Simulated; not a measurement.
# From HSE06 to G0W0: CrPbO4 (Crocoite)

How far does one-shot GW move the HSE06 gap of CrPbO4 (Crocoite)?

Program: the unnamed code. Level of theory: HSE06, then G0W0 on it, plane waves, PAW. Results are calculated unless marked as measured.

**The experiments to reproduce.**

- Gap 2.3 eV: direct gap from Urbach-type edge fit; optical absorption; 300 K; bulk crystal (20 um platelet cleaved from natural crystal) (“Effects of high-pressure on the structural, vibrational, and electronic properties of monazite-type PbCrO4”, 2011, arxiv:1111.3765).

In doubt: masses and optical values from hybrid runs of this build are listed as unsure (step 3), which bears on the screening that GW takes from such a start.

## Step 1: The starting structure

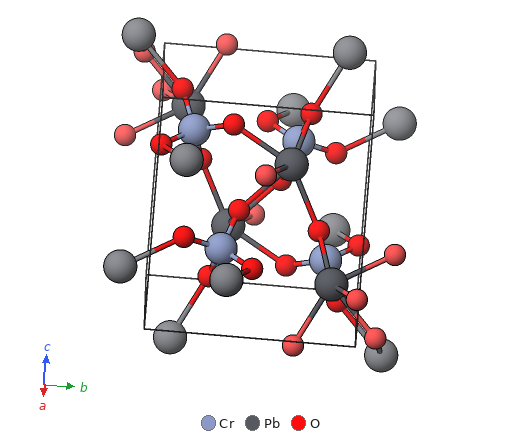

The cell as given, slightly off an axis (chromium light blue, lead dark grey, oxygen red). Some periodic images of atoms are drawn too.

Geometry: measured cell, ions relaxed with LDA. The runs that relaxed it are not among those shown. Spin-orbit coupling is left out unless a step names it. The default PAW set here is soft_2. Its files were made with PBE.

## Step 2: HSE06 levels on the mesh and at listed points

HSE06 mixes in a quarter of exact exchange at short range.

This step: DFT, HSE06, plane waves, PAW.

Input file input.yaml:

```yaml
crystal:
  lattice:
    - [6.79, 0.0, 0.0]
    - [0.0, 7.43, 0.0]
    - [-5.2586571924, 0.0, 6.9533725059]
  atoms:
    - { symbol: Cr, position: [0.6827455781, 0.1648256637, 0.7987421291] }
    - { symbol: Cr, position: [0.3172544219, 0.6648256637, 0.7012578709] }
    - { symbol: Cr, position: [0.3172544219, 0.8351743363, 0.2012578709] }
    - { symbol: Cr, position: [0.6827455781, 0.3351743363, 0.2987421291] }
    - { symbol: Pb, position: [0.1871410961, 0.1341125341, 0.7842370291] }
    - { symbol: Pb, position: [0.8128589039, 0.6341125341, 0.7157629709] }
    - { symbol: Pb, position: [0.8128589039, 0.8658874659, 0.2157629709] }
    - { symbol: Pb, position: [0.1871410961, 0.3658874659, 0.2842370291] }
    - { symbol: O, position: [0.6494316439, 0.0945511798, 0.9623487129] }
    - { symbol: O, position: [0.3505683561, 0.5945511798, 0.5376512871] }
    - { symbol: O, position: [0.3505683561, 0.9054488202, 0.0376512871] }
    - { symbol: O, position: [0.6494316439, 0.4054488202, 0.4623487129] }
    - { symbol: O, position: [0.8549356126, 0.3467126587, 0.8754310506] }
    - { symbol: O, position: [0.1450643874, 0.8467126587, 0.6245689494] }
    - { symbol: O, position: [0.1450643874, 0.6532873413, 0.1245689494] }
    - { symbol: O, position: [0.8549356126, 0.1532873413, 0.3754310506] }
    - { symbol: O, position: [0.1828208078, 0.5129152685, 0.7454805302] }
    - { symbol: O, position: [0.8171791922, 1.0129152685, 0.7545194698] }
    - { symbol: O, position: [0.8171791922, 0.4870847315, 0.2545194698] }
    - { symbol: O, position: [0.1828208078, -0.0129152685, 0.2454805302] }
    - { symbol: O, position: [0.4038137271, 0.2105375638, 0.6106746281] }
    - { symbol: O, position: [0.5961862729, 0.7105375638, 0.8893253719] }
    - { symbol: O, position: [0.5961862729, 0.7894624362, 0.3893253719] }
    - { symbol: O, position: [0.4038137271, 0.2894624362, 0.1106746281] }
kpoints:
  mp_grid: { grid: [4, 2, 2] }
  band_path:
    path:
      - [0.0, 0.0, 0.0]
      - [0.0, 0.5, 0.0]
      - [0.0, 0.5, 0.5]
      - [0.0, 0.0, 0.5]
      - [-0.5, 0.0, 0.5]
      - [-0.5, 0.5, 0.5]
      - [-0.5, 0.5, 0.0]
      - [-0.5, 0.0, 0.0]
      - [-0.5, 0.0, 0.25]
    npoints: 1
hamiltonian:
  xc: hse06
scf:
  occupations: { method: fixed }
  n_extra_bands: 12
output:
  eigenvalues: true
```

The run is started by

```bash
$ dft run input.yaml --threads 16 --pin off --max-ram 82944MiB --backend cuda --events-out ev --progress --plain --runs-dir out --devices 1 --max-vram 78GiB
```

Numbers of over 12 decimals in the logs are rounded to 6 here.

Log:

```text
scf.n_extra_bands = 12 over 104 filled bands (N_el = 208.0): the run solves 116 bands
GPUs: using 1 of 1 available (devices: 1).
Engine: dft, aarch64-unknown-linux-gnu
Pseudopotentials: kind: paw
Pseudopotential: Cr, paw, valence charge 14, recommended cutoff 420 eV (normal), Cr.paw
Pseudopotential: Pb, paw, valence charge 14, recommended cutoff 420 eV (normal), Pb.paw
Pseudopotential: O, paw, valence charge 6, recommended cutoff 420 eV (normal), O.paw
Functional definition: HSE06
  parameter a = 0.25
  parameter omega = 0.11/bohr
  exchange = pbe_x - a*pbe_x_sr(omega) + a*exact_x_sr(omega)
  correlation = pbe_c
davidson cushion auto → on  (no smearing: the cushion is to keep the highest requested band from converging to the state above it; pin scf.eigensolver.cushion to override)
[...]
Crystal: 24 atoms, lattice volume = 350.796 Å³
Basis set: ecut = 420 eV, 6843 PW (Γ)
Bands: 116, of which v1, the nominal top of the filled ones, is band 104 counted from 1 (103 counted from 0)
Symmetry: 4 space group operations
Space group: P21/c (ITA 14), of the structure as read, at distance tolerance 7.1e-5 Å
k-points: 12 of 16
Non-local potential: Cr, projectors of the file, l = 0: 3, l = 1: 2, l = 2: 3, l = 3: 1
Non-local potential: Pb, projectors of the file, l = 0: 2, l = 1: 2, l = 2: 2, l = 3: 2
Non-local potential: O, projectors of the file, l = 0: 2, l = 1: 2, l = 2: 1
PAW form: soft (Blöchl's): semilocal exchange-correlation on the pseudo side does not see the compensation charge
PAW frozen core: Cr, regenerated for the run's functional, and the local potential with it (the file was generated under x = pbe(κ = 0.804, μ = 0.219515), c = pbe(β = 0.066725))
PAW frozen core: Pb, regenerated for the run's functional, and the local potential with it (the file was generated under x = pbe(κ = 0.804, μ = 0.219515), c = pbe(β = 0.066725))
PAW frozen core: O, regenerated for the run's functional, and the local potential with it (the file was generated under x = pbe(κ = 0.804, μ = 0.219515), c = pbe(β = 0.066725))
PAW one-centre angular grid: Cr, 590 points (default); XC on 64 Gauss nodes
PAW one-centre angular grid: Pb, 590 points (default); XC on 64 Gauss nodes
PAW one-centre angular grid: O, 110 points (default); XC on 96 Gauss nodes
Initial density: superposition of atomic densities (neutral atoms: chi_scale 0, normalization atom), corrected by the library's trained network
Initial wavefunctions: pseudopotential atomic-orbital guess
[...]
Functional: x = pbe(κ = 0.804, μ = 0.219515), c = pbe(β = 0.066725), warm-up for x = pbe(κ = 0.804, μ = 0.219515) + 0.25 (exact − pbe) at short range (hse, ω = 0.207870 Å⁻¹), c = pbe(β = 0.066725); HSE06 as pw.x's `hse` composes it (authors' and Libxc's form: `xc: wpbeh`)
SCF iter   1: F=—  HF=-70216.455011 eV  |F-HF|=—  |Δ(HF+E_count)|=         —  Δρ=3.83e-3  dr2=5.92e-2  ethr=1.77e-3  ⟨swp⟩=5.8  Hψ=6164  notcnv=0
preconditioner: auto → none  [insulator: Δε(μ)=1.832 eV  Ē_g=11.125 eV  n_scr=90 (ndim 8)  ℏωp=26.3 eV  f_vac=0.081]
SCF iter   2: F=—  HF=-70216.506807 eV  |F-HF|=—  |Δ(HF+E_count)|=   5.18e-2  Δρ=9.93e-3  dr2=4.14e-1  ethr=2.84e-5  ⟨swp⟩=5.0  Hψ=4741  notcnv=0
[...]
SCF iter   5: F=-70216.464189 eV  HF=-70216.463864 eV  |F-HF|=3.25e-4  |Δ(HF+E_count)|=   4.27e-4  Δρ=3.72e-4  dr2=1.78e-4  ethr=8.49e-8  ⟨swp⟩=3.8  Hψ=6887  notcnv=0
SCF 1 stopped early in 5 iterations: F = -70216.464189 eV  dr2 = 1.78e-4
  greatest PAW one-centre occupation: 1.000 electrons in one spin orbital (limit 2), on the Cr atom at site 3 (counted from 0), in its partial waves of l = 0
[...]
hybrid outer 1: dexx = +1.418e-1 eV, tail = 7.08e-4 eV
[...]
SCF 3 converged in 6 iterations: F = -70215.923327 eV  dr2 = 7.25e-8
hybrid outer 2: dexx = +2.760e-5 eV, tail = 4.89e-7 eV, Δε = 3.68e-3 eV (about 1.21e-4 eV left of the loop's levels)
[...]
E_closure    = -0.000000  (closes the sum)
  Σ components = -70215.923327   (vs F -70215.923327, Δ=1.46e-11)
--- Band table (eV; the first three rows and the last of 12) ---
  k-point 0: bands = ["-72.4767", "-72.4767", "-72.4767", "-72.4767", "-42.2562", "-42.2562", "-42.2562", "-42.2559", "-42.1833", "-42.1832", "-42.1831", "-42.1828", "-42.1762", "-42.1758", "-42.1756", "-42.1755", "-14.4254", "-14.0154", "-13.9894", "-13.9657", "-13.7589", "-13.5890", "-13.5643", "-13.5539", "-13.5357", "-13.4671", "-13.4158", "-13.4007", "-13.3660", "-13.3298", "-13.3073", "-13.2960", "-11.1678", "- [...]
  k-point 1: bands = ["-72.4767", "-72.4767", "-72.4767", "-72.4767", "-42.2563", "-42.2563", "-42.2560", "-42.2560", "-42.1832", "-42.1832", "-42.1830", "-42.1830", "-42.1760", "-42.1760", "-42.1755", "-42.1755", "-14.2397", "-14.2397", "-13.9771", "-13.9771", "-13.6465", "-13.6465", "-13.5907", "-13.5907", "-13.4705", "-13.4705", "-13.4250", "-13.4250", "-13.3567", "-13.3567", "-13.2900", "-13.2900", "-11.1629", "- [...]
  k-point 2: bands = ["-72.4767", "-72.4767", "-72.4767", "-72.4767", "-42.2562", "-42.2562", "-42.2560", "-42.2560", "-42.1832", "-42.1832", "-42.1830", "-42.1830", "-42.1759", "-42.1759", "-42.1756", "-42.1756", "-14.2596", "-14.2596", "-13.9622", "-13.9622", "-13.6190", "-13.6190", "-13.5957", "-13.5957", "-13.4619", "-13.4619", "-13.4197", "-13.4197", "-13.3753", "-13.3753", "-13.3047", "-13.3047", "-11.1554", "- [...]
  k-point 11: bands = ["-72.4767", "-72.4767", "-72.4767", "-72.4767", "-42.2563", "-42.2563", "-42.2561", "-42.2561", "-42.1831", "-42.1831", "-42.1831", "-42.1831", "-42.1759", "-42.1759", "-42.1757", "-42.1757", "-14.1251", "-14.1251", "-14.0398", "-14.0398", "-13.6728", "-13.6728", "-13.5285", "-13.5285", "-13.4747", "-13.4747", "-13.4484", "-13.4484", "-13.3691", "-13.3691", "-13.3535", "-13.3535", "-11.1555", " [...]
```

Elapsed: 28 s, on 1 × NVIDIA GB200 (shared by 2 runs) with 16 threads of Arm Neoverse V2, shared host; peak memory 2.8 GiB; 4.1 min of CPU time.

Numbers from this step:

* gap: 2.758 eV
* valence top at: k = (-0.500, 0.000, 0.250)
* conduction bottom at: Y_2
* least direct gap: 2.845 eV
* exact-exchange fraction: 0.25

Over mesh and listed points the gap is 2.758 eV, from k = (-0.500, 0.000, 0.250) to k = (-0.500, 0.000, 0.000). The least direct gap found is 2.845 eV, at k = (-0.500, 0.000, 0.000). On the 4×2×2 mesh alone the same run gives 2.824 eV, so that mesh misses an edge of HSE06: 2.824 − 2.758 = +0.066 eV.

## Step 3: One-shot GW

G0W0 replaces the xc potential by a self-energy built once from the orbitals of the start. Levels are corrected in the window of bands that the input names, at points of the mesh.

This step: G0W0 on HSE06, plane waves, PAW.

Changes to input.yaml since step 2:

```diff
@@ -32,20 +32,12 @@
   mp_grid: { grid: [4, 2, 2] }
-  band_path:
-    path:
-      - [0.0, 0.0, 0.0]
-      - [0.0, 0.5, 0.0]
-      - [0.0, 0.5, 0.5]
-      - [0.0, 0.0, 0.5]
-      - [-0.5, 0.0, 0.5]
-      - [-0.5, 0.5, 0.5]
-      - [-0.5, 0.5, 0.0]
-      - [-0.5, 0.0, 0.0]
-      - [-0.5, 0.0, 0.25]
-    npoints: 1
 hamiltonian:
   xc: hse06
+  pseudopotentials: { kind: paw, source: dft }
 scf:
   occupations: { method: fixed }
-  n_extra_bands: 12
-output:
-  eigenvalues: true
+gw:
+  n_empty_bands: 1463
+  ecut_chi: 150.0
+  qp_bands: [v4, c4]
+  qp_kpoints: band_edges
+  screening: { model: contour_deformation }
```

Log:

```text
GPUs: using 1 of 1 available (devices: 1).
[...]
Crystal: 24 atoms, lattice volume = 350.796 Å³
Basis set: ecut = 930 eV, 22609 PW (Γ)
Bands: 144, of which v1, the nominal top of the filled ones, is band 120 counted from 1 (119 counted from 0)
Symmetry: 4 space group operations
[...]
k-points: 12 of 16
[...]
SCF iter   1: F=—  HF=-83767.355646 eV  |F-HF|=—  |Δ(HF+E_count)|=         —  Δρ=8.68e-2  dr2=2.31e1  ethr=1.00e-1  ⟨swp⟩=3.0  Hψ=4823  notcnv=0
[...]
SCF iter   2: F=—  HF=-83781.250054 eV  |F-HF|=—  |Δ(HF+E_count)|=    1.39e1  Δρ=2.37e-1  dr2=2.15e2  ethr=9.63e-3  ⟨swp⟩=3.1  Hψ=5096  notcnv=0
[...]
SCF iter   9: F=-83763.330970 eV  HF=-83763.331166 eV  |F-HF|=1.96e-4  |Δ(HF+E_count)|=   2.85e-4  Δρ=3.35e-4  dr2=2.83e-4  ethr=1.02e-6  ⟨swp⟩=2.0  Hψ=3804  notcnv=0
SCF 1 stopped early in 9 iterations: F = -83763.330970 eV  dr2 = 2.83e-4
[...]
Exchange kernel: α = 0.2500, screened, ω = 0.2079 Å⁻¹, Wigner–Seitz truncation, v(0) = 1037.8064 eV·Å³, q-mesh 4×2×2, nearest image of the exchange supercell L = 14.86 Å, pair-density grid 45×50×60, without the augmentation charges, whose exchange is taken in its separable form by FFT convolution over the k-point mesh (sized by the pseudopotential files, 64×75×72 at the most), smooth part of the exact exchange by density-matrix convolution in up to 58.64 GiB of GPU memory as planned if the GPU has room (build and FFT work areas not counted)
Frozen-core exchange: fock
[...]
hybrid outer 1: dexx = +1.327e-1 eV, tail = 1.53e-4 eV
[...]
SCF 3 converged in 6 iterations: F = -83759.916758 eV  dr2 = 8.44e-9
[...]
4   124      9.5408   -18.2084    -5.0797   -24.1055  0.7432    10.3689    10.3581  root
     5   117      4.9544   -25.5963     3.9843   -21.7071  0.7415     5.0494     5.0496  root
     5   118      5.0870   -24.8624     3.4971   -21.3900  0.7519     5.1116     5.1116  root
     5   119      5.5041   -23.4864     2.2926   -21.0828  0.7758     5.3931     5.3932  root
     5   120      5.6315   -23.5445     2.2832   -21.1643  0.7749     5.5344     5.5346  root
     5   121      9.2761   -17.8706    -4.9646   -23.6135  0.7506    10.0633    10.0544  root
     5   122      9.3303   -18.1625    -5.0915   -24.0706  0.7460    10.1570    10.1469  root
     5   123      9.4540   -18.4970    -5.1539   -24.4938  0.7412    10.3080    10.2968  root
     5   124      9.5290   -18.0725    -5.0860   -23.9748  0.7450    10.3558    10.3453  root
     6   117      5.0641   -24.7040     3.3542   -21.3587  0.7542     5.0730     5.0730  root
     6   118      5.0641   -24.7040     3.3542   -21.3587  0.7542     5.0730     5.0730  root
     6   119      5.5143   -23.7862     2.3616   -21.3408  0.7731     5.4304     5.4305  root
     6   120      5.5143   -23.7862     2.3616   -21.3408  0.7731     5.4304     5.4305  root
     6   121      9.3392   -18.0343    -5.0263   -23.8632  0.7480    10.1516    10.1418  root
     6   122      9.3392   -18.0343    -5.0263   -23.8632  0.7480    10.1516    10.1418  root
     6   123      9.5245   -18.3267    -5.0751   -24.2334  0.7430    10.3669    10.3561  root
     6   124      9.5245   -18.3267    -5.0751   -24.2334  0.7430    10.3669    10.3561  root
     7   117      5.0287   -24.8063     3.3530   -21.4725  0.7535     5.0480     5.0480  root
     7   118      5.0287   -24.8063     3.3530   -21.4725  0.7535     5.0480     5.0480  root
     7   119      5.4912   -23.5749     2.4338   -21.0453  0.7730     5.3953     5.3955  root
     7   120      5.4912   -23.5749     2.4338   -21.0453  0.7730     5.3953     5.3955  root
     7   121      9.3223   -17.9735    -5.0469   -23.8194  0.7481    10.1310    10.1213  root
     7   122      9.3223   -17.9735    -5.0469   -23.8194  0.7481    10.1310    10.1213  root
     7   123      9.4974   -18.3563    -5.0993   -24.2864  0.7425    10.3391    10.3282  root
     7   124      9.4974   -18.3563    -5.0993   -24.2864  0.7425    10.3391    10.3282  root
     8   117      4.8657   -23.6117     2.7441   -20.7803  0.7665     4.7782     4.7783  root
     8   118      5.2189   -23.8795     2.5679   -21.2266  0.7703     5.1337     5.1338  root
     8   119      5.5010   -24.8352     3.1211   -21.7234  0.7593     5.5102     5.5102  root
     8   120      5.9266   -23.1811     2.1345   -20.8990  0.7841     5.7789     5.7792  root
     8   121      8.7775   -17.3949    -5.0051   -23.1498  0.7588     9.5346     9.5273  root
     8   122      9.3009   -17.6616    -5.1280   -23.5696  0.7499    10.0900    10.0809  root
     8   123      9.3361   -18.0175    -5.1443   -23.9821  0.7463    10.1666    10.1564  root
     8   124      9.3443   -17.6438    -5.1213   -23.5433  0.7502    10.1316    10.1225  root
     9   117      5.0550   -25.1325     3.6037   -21.5738  0.7496     5.0998     5.0999  root
     9   118      5.0550   -25.1325     3.6037   -21.5738  0.7496     5.0998     5.0999  root
     9   119      5.9460   -23.4749     2.1947   -21.1715  0.7798     5.8373     5.8374  root
     9   120      5.9460   -23.4749     2.1947   -21.1715  0.7798     5.8373     5.8374  root
     9   121      9.0648   -17.7017    -5.0480   -23.5234  0.7533     9.8469     9.8385  root
     9   122      9.0648   -17.7017    -5.0480   -23.5234  0.7533     9.8469     9.8385  root
     9   123      9.4176   -17.7595    -5.1021   -23.6525  0.7484    10.2180    10.2085  root
[...]
10   121      9.0733   -17.7576    -5.0846   -23.6206  0.7523     9.8602     9.8516  root
    10   122      9.0733   -17.7576    -5.0846   -23.6206  0.7523     9.8602     9.8516  root
    10   123      9.4170   -17.9302    -5.1230   -23.8516  0.7467    10.2252    10.2154  root
    10   124      9.4170   -17.9302    -5.1230   -23.8516  0.7467    10.2252    10.2154  root
    11   117      4.9991   -24.7082     3.2121   -21.4959  0.7562     4.9989     4.9988  root
    11   118      4.9991   -24.7082     3.2121   -21.4959  0.7562     4.9989     4.9988  root
    11   119      5.8149   -23.4290     2.2687   -21.0532  0.7781     5.7076     5.7078  root
    11   120      5.8149   -23.4290     2.2687   -21.0532  0.7781     5.7076     5.7078  root
    11   121      9.2113   -17.9266    -5.0879   -23.8053  0.7494    10.0113    10.0021  root
    11   122      9.2113   -17.9266    -5.0879   -23.8053  0.7494    10.0113    10.0021  root
    11   123      9.2632   -17.8739    -5.0429   -23.7135  0.7494    10.0693    10.0599  root
    11   124      9.2632   -17.8739    -5.0429   -23.7135  0.7494    10.0693    10.0599  root
```

The job ended after 9.9 min (1 × NVIDIA GB200 (shared by 2 runs) with 16 threads; peak memory 16 GiB).

This step gave:

* bands summed: 1583
* RPA ε∞ on this mesh (eigenvalues): 3.624, 3.837, 4.445
* plane waves in the screening matrix: 1459
* q-points in the mesh: 16
* G0W0 gap over the corrected points: 3.690 eV
* k of the valence top: -0.5, 0, -0.5
* k of the conduction bottom: -0.5, 0, 0
* starting gap on the mesh: 2.831 eV
* Z at the valence top: 0.7798
* Z at the conduction bottom: 0.7588
* least direct G0W0 gap over the corrected points: 3.748 eV

Over 11 of 12 irreducible mesh points the G0W0 gap is 3.690 eV, from k = (-0.500, 0.000, -0.500) to k = (-0.500, 0.000, 0.000). The HSE06 gap of this run on the mesh is 2.831 eV. The two states that bound the G0W0 gap lie that far apart at the start, so the correction of the gap is 3.690 − 2.831 = +0.859 eV. The start of this run differs from the step before in files (soft_2 PAW and hard PAW) and plane-wave cutoff (420 eV and 930 eV).

Labels follow the order of the start: v1 is the top filled band, c1 the lowest empty one; levels that stay degenerate share a row, the window can cut a multiplet, doubted levels are not marked in this list, bands outside the window were not corrected, and the list may be a part of the corrected levels. Levels before and after the correction, in eV, zero at the valence-band top of each column:

|  | conduction bottom | valence top |
| --- | --- | --- |
| HSE06 | 2.83 | 0.00 |
| G0W0 | 3.69 | 0.00 |

|  | level | occupation | energy (eV) |
| --- | --- | --- | --- |
| HSE06 | (-0.5 0 0) v3 | 2 | -0.727 |
| HSE06 | (-0.5 0 0) v2 | 2 | -0.445 |
| HSE06 | (-0.5 0 0) v1 | 2 | -0.019 |
| HSE06 | (-0.5 0 0) c1 | 0 | 2.831 |
| HSE06 | (-0.5 0 0) c2 | 0 | 3.355 |
| HSE06 | (-0.5 0 0) c3 | 0 | 3.390 |
| HSE06 | (-0.5 0 -0.5) v3 | 2 | -0.891 |
| HSE06 | (-0.5 0 -0.5) v2-v1 | 2 | 0.000 |
| HSE06 | (-0.5 0 -0.5) c1-c2 | 0 | 3.119 |
| HSE06 | (-0.5 0 -0.5) c3 | 0 | 3.472 |
| G0W0 | (-0.5 0 0) v3 | 2 | -0.704 |
| G0W0 | (-0.5 0 0) v2 | 2 | -0.327 |
| G0W0 | (-0.5 0 0) v1 | 2 | -0.058 |
| G0W0 | (-0.5 0 0) c1 | 0 | 3.690 |
| G0W0 | (-0.5 0 0) c2 | 0 | 4.243 |
| G0W0 | (-0.5 0 0) c3 | 0 | 4.319 |
| G0W0 | (-0.5 0 -0.5) v3 | 2 | -0.738 |
| G0W0 | (-0.5 0 -0.5) v2-v1 | 2 | 0.000 |
| G0W0 | (-0.5 0 -0.5) c1-c2 | 0 | 4.001 |
| G0W0 | (-0.5 0 -0.5) c3 | 0 | 4.371 |

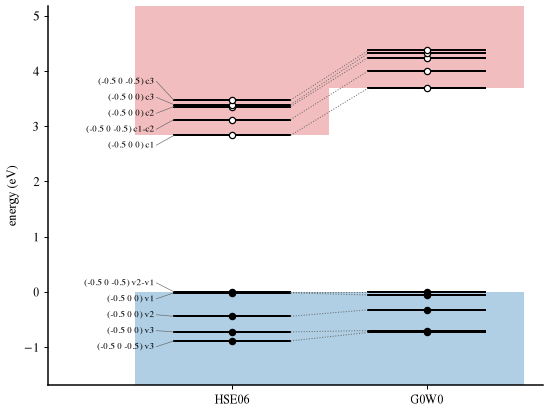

Levels before and after the correction. Shaded: valence and conduction bands. Filled marks are occupied levels, open marks empty ones.

The parts of the quasiparticle energy for the two states that bound the G0W0 gap, in eV on the run's own scale (QP = start + Σx + Σc − Vxc, with Σc at the quasiparticle energy):

| edge | k | band | start | Σx | Σc | Vxc | Z | QP |
| --- | --- | --- | --- | --- | --- | --- | --- | --- |
| valence top | (-0.500, 0.000, -0.500) | 119 | 5.946 | −23.475 | 2.195 | −21.172 | 0.780 | 5.837 |
| conduction bottom | (-0.500, 0.000, 0.000) | 121 | 8.777 | −17.395 | −5.005 | −23.150 | 0.759 | 9.527 |

For a hybrid start, Vxc holds its share of exact exchange.

(Part 1 of 2 ends here.)

[Paths, hosts, dates, memory and timing lines, banners, echoed tables and standing remarks are left out of the program output.]

[Logs are printed without paths, hosts, clocks, repeated set-up lines and the standing remarks that a program may print on its own settings, such as how far it seeks lower states.]

[Runs of the session that timed out or met a known fault of the program may be left out.]

[Cells called generated may have been cut or substituted from an entry of the Crystallography Open Database or the Materials Project.]

[Hosts, paths, dates, database ids (printed as entryN), source tags and the programs' standing remarks are cut or masked in the printed files.]

[Where an RPA ε∞ is given, it is that of the G0W0 mesh and is not shown converged in it. Names of k-points follow the symmetry that the program found, which can be lower than the space group named. Band edges on a path are those of the sampled points; other points can move an edge, and change direct to indirect where valleys lie close.]

[Hybrid gaps are those of their k-mesh and are not shown converged in it.]
